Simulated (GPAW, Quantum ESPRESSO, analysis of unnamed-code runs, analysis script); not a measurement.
**Where V_Mg puts its levels in MgH2 (P4_2/mnm) (Quantum ESPRESSO)**

Aim: transition levels and formation energies of V_Mg in MgH2 (P4_2/mnm), from a cell of 72 host atoms with 1 Mg taken out.

Main program and level: Quantum ESPRESSO 7.5; Quantum ESPRESSO plane-wave DFT, PBEsol, GBRV 1.5 PBEsol potentials.

## Step 1: The structure

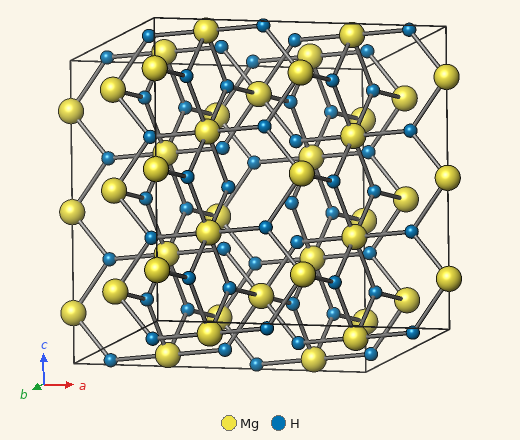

Start, viewed slightly off an axis; magnesium yellow, hydrogen blue. Some periodic images of atoms are drawn too.

The cell holds 71 atoms: 23 Mg and 48 H. Cell: a = 8.950 Å, b = 8.950 Å, c = 9.023 Å, α = 90.0°, β = 90.0°, γ = 90.0°. It derives from MgH2 (space group P4_2/mnm). Nearest the centre at fractional (0.500, 0.500, 0.667): H15 at 1.93 Å, H70 at 1.93 Å, H48 at 1.95 Å, H28 at 1.95 Å, H54 at 1.95 Å, H34 at 1.95 Å, Mg62 at 3.01 Å, Mg56 at 3.01 Å.

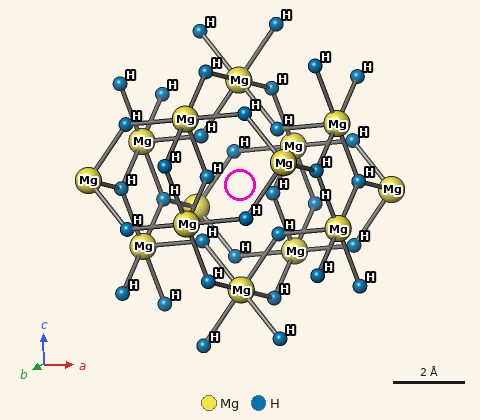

The atoms within 5 Å of the centre. A ring marks the centre wherever it is empty.

Coordinates:

```xyz
71
Lattice="8.9503 0.0000 0.0000 0.0000 8.9503 0.0000 0.0000 0.0000 9.0228" Properties=species:S:1:pos:R:3 pbc="T T T"
Mg    2.2376    2.2376    1.5038
Mg    0.0000    0.0000    0.0000
H     3.1127    3.1127    0.0000
H     3.6000    0.8752    1.5038
H     1.3624    1.3624    0.0000
H     0.8752    3.6000    1.5038
Mg    2.2376    2.2376    4.5114
Mg    0.0000    0.0000    3.0076
H     3.1127    3.1127    3.0076
H     3.6000    0.8752    4.5114
H     1.3624    1.3624    3.0076
H     0.8752    3.6000    4.5114
Mg    2.2376    2.2376    7.5190
Mg    0.0000    0.0000    6.0152
H     3.1127    3.1127    6.0152
H     3.6000    0.8752    7.5190
H     1.3624    1.3624    6.0152
H     0.8752    3.6000    7.5190
Mg    2.2376    6.7128    1.5038
Mg    0.0000    4.4752    0.0000
H     3.1127    7.5879    0.0000
H     3.6000    5.3503    1.5038
H     1.3624    5.8376    0.0000
H     0.8752    8.0752    1.5038
Mg    2.2376    6.7128    4.5114
Mg    0.0000    4.4752    3.0076
H     3.1127    7.5879    3.0076
H     3.6000    5.3503    4.5114
H     1.3624    5.8376    3.0076
H     0.8752    8.0752    4.5114
Mg    2.2376    6.7128    7.5190
Mg    0.0000    4.4752    6.0152
H     3.1127    7.5879    6.0152
H     3.6000    5.3503    7.5190
H     1.3624    5.8376    6.0152
H     0.8752    8.0752    7.5190
Mg    6.7128    2.2376    1.5038
Mg    4.4752    0.0000    0.0000
H     7.5879    3.1127    0.0000
H     8.0752    0.8752    1.5038
H     5.8376    1.3624    0.0000
H     5.3503    3.6000    1.5038
Mg    6.7128    2.2376    4.5114
Mg    4.4752    0.0000    3.0076
H     7.5879    3.1127    3.0076
H     8.0752    0.8752    4.5114
H     5.8376    1.3624    3.0076
H     5.3503    3.6000    4.5114
Mg    6.7128    2.2376    7.5190
Mg    4.4752    0.0000    6.0152
H     7.5879    3.1127    6.0152
H     8.0752    0.8752    7.5190
H     5.8376    1.3624    6.0152
H     5.3503    3.6000    7.5190
Mg    6.7128    6.7128    1.5038
Mg    4.4752    4.4752    0.0000
H     7.5879    7.5879    0.0000
H     8.0752    5.3503    1.5038
H     5.8376    5.8376    0.0000
H     5.3503    8.0752    1.5038
Mg    6.7128    6.7128    4.5114
Mg    4.4752    4.4752    3.0076
H     7.5879    7.5879    3.0076
H     8.0752    5.3503    4.5114
H     5.8376    5.8376    3.0076
H     5.3503    8.0752    4.5114
Mg    6.7128    6.7128    7.5190
H     7.5879    7.5879    6.0152
H     8.0752    5.3503    7.5190
H     5.8376    5.8376    6.0152
H     5.3503    8.0752    7.5190
```

Known beforehand: the electronic dielectric constant, (4.17, 4.17, 4.22) along x, y and z, and the static one, (12.03, 12.03, 8.56) along x, y and z, from a response run on this crystal (DFPT, PBEsol, ph.x of Quantum ESPRESSO) at that run's own cell.

The cell's shortest repeat is 9.0 Å.

## Step 2: Quantum ESPRESSO: the charge states

Each charge needs its own total energy at its own relaxed structure. The first state starts from small random displacements of the atoms near the defect, and the others from the structure of a charge already relaxed. A uniform background keeps charged cells neutral.

Method: Quantum ESPRESSO plane-wave DFT, PBEsol, GBRV 1.5 PBEsol potentials. One state in full; the table below says how the others differ.

pw.in reads:

```
&CONTROL
  calculation = 'relax'
  prefix = 'pwscf'
  outdir = './tmp'
  pseudo_dir = './pseudo'
  tprnfor = .true.
  disk_io = 'low'
  nstep = 70
  forc_conv_thr = 0.00078
  etot_conv_thr = 0.0001
/
&SYSTEM
  ibrav = 0
  nat = 71
  ntyp = 2
  ecutwfc = 40
  ecutrho = 324
  nbnd = 144
  occupations = 'fixed'
  tot_charge = -2
  nosym = .true.
/
&ELECTRONS
  conv_thr = 7d-08
  electron_maxstep = 100
  mixing_beta = 0.5
/
&IONS
  ion_dynamics = 'bfgs'
/
ATOMIC_SPECIES
Mg    24.3050 mg_pbesol_v1.4.uspp.F.UPF
H      1.0080 h_pbesol_v1.4.uspp.F.UPF
CELL_PARAMETERS angstrom
   8.9503421992    0.0000000000    0.0000000000
   0.0000000000    8.9503421992    0.0000000000
   0.0000000000    0.0000000000    9.0228203409
ATOMIC_POSITIONS crystal
Mg     0.2500000000    0.2500000000    0.1666666667
Mg     0.0000000000    0.0000000000    0.0000000000
[... 12 atom lines left out ...]
H      0.3461339947    0.3493920739    0.6616183869
[... 12 atom lines left out ...]
H      0.4043850393    0.6025218875    0.5019918313
[... 4 atom lines left out ...]
H      0.3502788653    0.8455406143    0.6710971265
H      0.4058093163    0.5938412397    0.8349987918
H      0.1477370760    0.6489024233    0.6669742520
[... 12 atom lines left out ...]
H      0.5947284490    0.4046009721    0.4960033947
[... 2 atom lines left out ...]
H      0.8442418094    0.3454425739    0.6630583436
[... 1 atom line left out ...]
H      0.6577681944    0.1517532296    0.6671243309
H      0.5986124498    0.4017348698    0.8387916646
[... 1 atom line left out ...]
Mg     0.5052310132    0.4993928409    0.0018492900
[... 5 atom lines left out ...]
Mg     0.4944823995    0.4999649173    0.3324671467
[... 7 atom lines left out ...]
H      0.6553524253    0.6522761229    0.6712550791
H      0.5977794516    0.9022205484    0.8333333333
K_POINTS crystal
1
0.25 0.25 0.25 1.0
```

pp_potential.in reads:

```
&INPUTPP
  prefix = 'pwscf'
  outdir = './tmp'
  filplot = 'potential.dat'
  plot_num = 11
/
&PLOT
  nfile = 1
  filepp(1) = 'potential.dat'
  iflag = 3
  output_format = 6
  fileout = 'potential.cube'
/
```

Run with:

```console
$ OMP_NUM_THREADS=1 mpirun -n 4 pw.x -in pw.in > pw.out
$ OMP_NUM_THREADS=1 mpirun -n 4 pp.x -in pp_potential.in > pp_potential.out
```

The log of the run:

```text
[shortened: banners, details of potentials and solvers, and blank lines are left out]
     bravais-lattice index     =            0
     lattice parameter (alat)  =      16.9137  a.u.
     unit-cell volume          =    4877.7349 (a.u.)^3
     number of atoms/cell      =           71
     number of atomic types    =            2
     number of electrons       =       280.00
     number of Kohn-Sham states=          144
     kinetic-energy cutoff     =      40.0000  Ry
     charge density cutoff     =     324.0000  Ry
     scf convergence threshold =      7.0E-08
     mixing beta               =       0.5000
     number of iterations used =            8  plain     mixing
     energy convergence thresh.=      1.0E-04
     force convergence thresh. =      7.8E-04
     Exchange-correlation= SLA  PW   PSX  PSC
                           (   1   4  10   8   0   0   0)
     nstep                     =           70
     crystal axes: (cart. coord. in units of alat)
               a(1) = (   1.000000   0.000000   0.000000 )
               a(2) = (   0.000000   1.000000   0.000000 )
               a(3) = (   0.000000   0.000000   1.008098 )
     PseudoPot. # 1 for Mg read from file:
     mg_pbesol_v1.4.uspp.F.UPF
     Pseudo is Ultrasoft, Zval = 10.0
[...]
PseudoPot. # 2 for H  read from file:
     h_pbesol_v1.4.uspp.F.UPF
     Pseudo is Ultrasoft, Zval =  1.0
     atomic species   valence    mass     pseudopotential
     Mg               10.00    24.30500     Mg( 1.00)
     H                 1.00     1.00800     H ( 1.00)
     No symmetry found
     site n.     atom                  positions (alat units)
[...]
k = 0.2500 0.2500 0.2480 ( 20853 PWs)   bands (ev):
   -72.2126 -72.1907 -72.1084 -72.0958 -72.0735 -72.0713 -72.0655 -72.0646
[...]
highest occupied, lowest unoccupied level (ev):     2.3688    5.1856
!    total energy              =   -2933.06620829 Ry
     estimated scf accuracy    <       0.00000001 Ry
[...]
convergence has been achieved in   9 iterations
     Forces acting on atoms (cartesian axes, Ry/au):
     atom    1 type  1   force =     0.00455426    0.00632657   -0.00035353
[...]
Total force =     0.148304     Total SCF correction =     0.000276
[...]
number of scf cycles    =   1
     number of bfgs steps    =   0
     energy             new  =   -2933.0662082924 Ry
     new trust radius        =       0.0504228837 bohr
[...]
ATOMIC_POSITIONS (crystal)
Mg               0.2502692649        0.2503740503        0.1666459325
[...]
Self-consistent Calculation
[...]
k = 0.2500 0.2500 0.2480 ( 20853 PWs)   bands (ev):
   -72.0019 -72.0011 -71.9749 -71.9729 -71.9726 -71.9711 -71.9402 -71.9383
[...]
highest occupied, lowest unoccupied level (ev):     1.8036    5.2597
!    total energy              =   -2933.12506525 Ry
[...]
convergence has been achieved in   6 iterations
     Forces acting on atoms (cartesian axes, Ry/au):
     atom    1 type  1   force =     0.00035469    0.00050378    0.00035386
[...]
Total force =     0.003496     Total SCF correction =     0.000018
[...]
bfgs converged in  22 scf cycles and  21 bfgs steps
[...]
End of BFGS Geometry Optimization
     Final energy             =   -2933.1250652503 Ry
[...]
ATOMIC_POSITIONS (crystal)
Mg               0.2481462089        0.2483362470        0.1669620941
[...]
JOB DONE.
```

The job ended after 12 min (4 MPI ranks of Arm Neoverse V1, shared host; peak memory 2.5 GiB).

The runs, on 4 MPI ranks of Arm Neoverse V1, shared host:

| charge | moment held (μB) | k-points | occupations | outcome | force calls | largest force component (eV/Å) | time |
| --- | --- | --- | --- | --- | --- | --- | --- |
| −2 | no spin | one point at (¼, ¼, ¼) | fixed | converged | 22 | 0.019 | 12 min |
| 0 | no spin | one point at (¼, ¼, ¼) | fixed | timeout | 33 | - | 27 min |
| −1 | 1 | one point at (¼, ¼, ¼) | fixed | converged | 18 | 0.020 | 23 min |
| +1 | 1 | one point at (¼, ¼, ¼) | fixed | not converged | - | - | 11 min |
| +1 | 1 | one point at (¼, ¼, ¼) | 0.01 eV wide | timeout | 8 | - | 24 min |
| 0 | 2 | one point at (¼, ¼, ¼) | fixed | timeout | - | - | 8.7 min |

## Step 3: Corrections and levels

A charged cell interacts with its periodic copies and the background. The energy of a point charge, screened by the host's static dielectric constant, removes the leading part. The potential at far atoms (Gaussian weight of 0.7 Å), less the host's and less the model's, gives a shift, which enters times the charge.

The host is the defect-free supercell at the same k-points; band edges come from the unit cell, dense mesh. Chemical potentials: H (H2 molecule) and Mg (hcp), in the same program.

Quantum ESPRESSO, by state, in eV:

| charge | moment (μB) | energy over the host, electrons at the valence top | point-charge term | shift at far sites | its spread | correction |
| --- | --- | --- | --- | --- | --- | --- |
| −2 | 0 | 1708.76 | 0.838 | -0.188 | 0.123 | 1.215 |
| −1 | 1 | 1708.71 | 0.210 | -0.227 | 0.122 | 0.437 |

Potentials at atomic sites for charge −2, some of the atoms:

| atom | distance from the model charge, at the starting site (Å) | potential less the host's (eV) | point-charge model (eV) |
| --- | --- | --- | --- |
| H70 | 1.942 | 1.239 | 0.655 |
| H34 | 2.133 | 0.979 | 0.381 |
| Mg67 | 3.406 | -0.222 | 0.045 |
| H33 | 3.464 | -0.288 | 0.090 |
| H9 | 3.614 | -0.320 | -0.067 |
| H64 | 4.011 | -0.415 | -0.017 |
| H18 | 4.020 | -0.411 | -0.018 |
| Mg50 | 4.475 | -0.474 | 0.035 |
| H27 | 4.622 | -0.373 | -0.148 |
| H42 | 4.673 | 0.058 | -0.143 |
| H63 | 5.310 | -0.251 | -0.187 |
| Mg44 | 5.389 | -0.490 | -0.154 |
| Mg55 | 5.520 | -0.433 | -0.200 |
| H6 | 5.836 | -0.503 | -0.204 |
| Mg2 | 7.005 | -0.427 | -0.217 |

Levels between the charges obtained, the lowest state of each, in eV from the valence top:

| level | corrected | uncorrected |
| --- | --- | --- |
| (−1/−2) | 0.829 | 0.051 |

Limit set by the element alone; other compounds of these elements are not counted. Chemical potentials from the elements' reference states: H 0.00 eV, Mg -0.66 eV. Formation energy by charge state (H-rich; gap 3.52 eV):

| charge | at valence top (eV) | at conduction bottom (eV) | correction included (eV) |
| --- | --- | --- | --- |
| −1 | 6.19 | 2.66 | 0.44 |
| −2 | 7.01 | -0.03 | 1.21 |

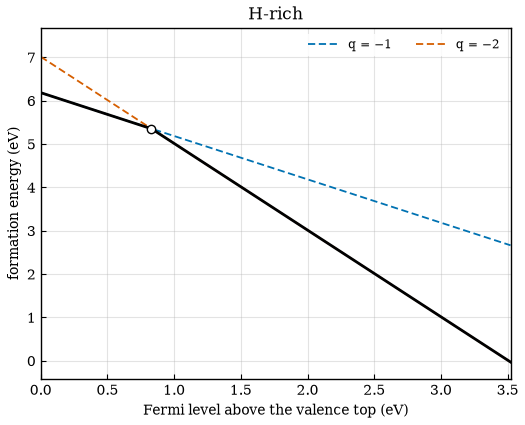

Formation energy against Fermi level; the thick line follows the lowest charge state and circles mark the transition levels.

Limit set by the element alone; other compounds of these elements are not counted. Chemical potentials from the elements' reference states: Mg 0.00 eV, H -0.33 eV. Formation energy by charge state (Mg-rich; gap 3.52 eV):

| charge | at valence top (eV) | at conduction bottom (eV) | correction included (eV) |
| --- | --- | --- | --- |
| −1 | 6.85 | 3.33 | 0.44 |
| −2 | 7.68 | 0.63 | 1.21 |

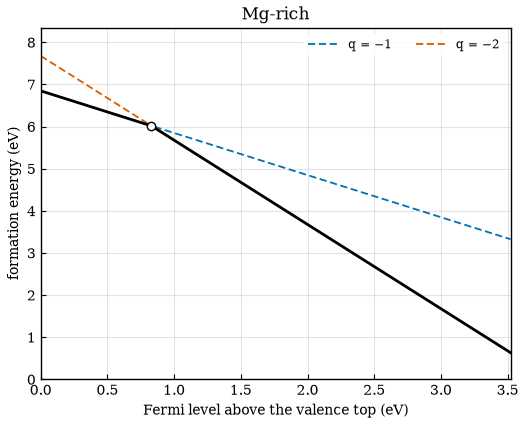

Formation energy against Fermi level; the thick line follows the lowest charge state and circles mark the transition levels.

## Step 4: Results

| Quantity | Value |
| --- | --- |
| gap of the host | 3.52 eV |
| formation energy at charge minus 1, Fermi level at the valence top, the exchanged atoms from their elements | 6.85 eV |
| formation energy at charge minus 2, Fermi level at the valence top, the exchanged atoms from their elements | 7.68 eV |

What this shows: With Quantum ESPRESSO, V_Mg has (−1/−2) at 0.83 eV from the valence top, in doubt (see the remarks), in a gap of 3.52 eV (charges −2 to −1 were run). The largest correction, 1.215 eV at charge −2, is 0.838 eV from the point charge and 0.376 eV from the shift. (−1/−2) stands at 0.83 eV corrected and at 0.05 eV uncorrected; the second value is within 0.25 eV of a band edge or past it. The correction assumes a bound carrier. Runs at charge 0 and +1 gave no result, so steps to that charge are missing. The potential shift scatters over the far sites; times the charge that is up to 0.25 eV, a measure of how far the corrections hold. Under H-rich conditions the lowest formation energy of the charges run is negative for Fermi levels from 3.51 to 3.52 eV. Where the chemical potentials rest on the H2 molecule, as in the limit rich in that element, it is taken at 0 K, with no correction of the binding and no zero-point energy. Keep in mind: one k-point off the zone centre stands for the whole zone; periodic copies of the defect are only 9.0 Å apart; PBEsol makes the gap too small and tends to spread out bound carriers.

[Logs are printed without paths, hosts, clocks, repeated set-up lines and the standing remarks that a program may print on its own settings, such as how far it seeks lower states.]

[Hosts, paths, dates, database ids (printed as entryN), source tags and the programs' standing remarks are cut or masked in the printed files.]

[Where a table of states has a column of steps, it counts the stored structures, which are thinned; the runs took as many ionic steps or more.]

[For some hosts the program warned that the k-mesh of the response run may be too coarse for force constants and the static dielectric constant; such warnings are not shown here.]
